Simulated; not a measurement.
# The band structure of InSe

Two layers of InSe; a = 4.000 Å in the plane. The plot shows bands taken from a PBE calculation with spin–orbit coupling by the program (a plane-wave cutoff of 420 eV and 12 × 12 × 1 k-points). Dots are the computed points. Zero is the top of the valence band.

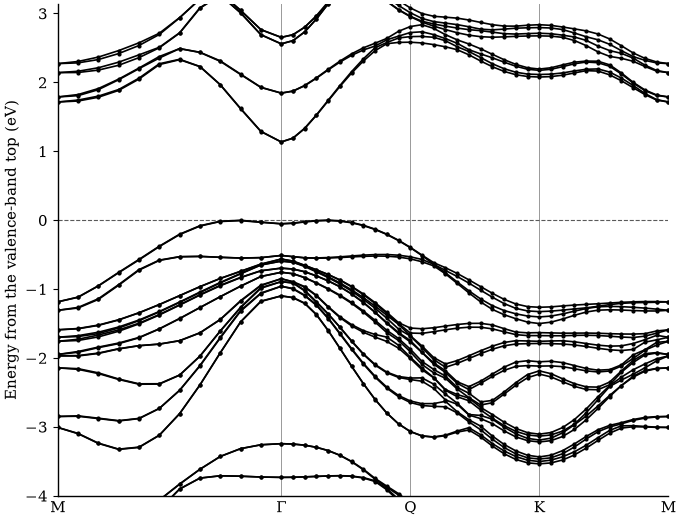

Along this path the valence-band top lies between Γ and Q (about 36 % of the way from Γ) and the conduction-band bottom at Γ. The gap between them is 1.14 eV and indirect; the smallest vertical gap is 1.19 eV, at Γ. Another maximum, between Γ and M (about 18 % of the way from Γ), lies only 2 meV lower. PBE as a rule gives too small a gap, so the measured one is probably larger.

```
point  highest filled (eV)  lowest empty (eV)  difference (eV)
    M                −1.19               1.72             2.90
    Γ                −0.05               1.14             1.19
    Q                −0.40               2.58             2.98
    K                −1.26               2.08             3.34
```

The run (SCF and bands, PBE+D3(BJ), spin-orbit, InSe, 8 atoms, k-mesh 12×12×1, cutoff 420 eV) took 7.8 min on 4 threads of Intel Xeon 6975P-C (Granite Rapids), shared host.
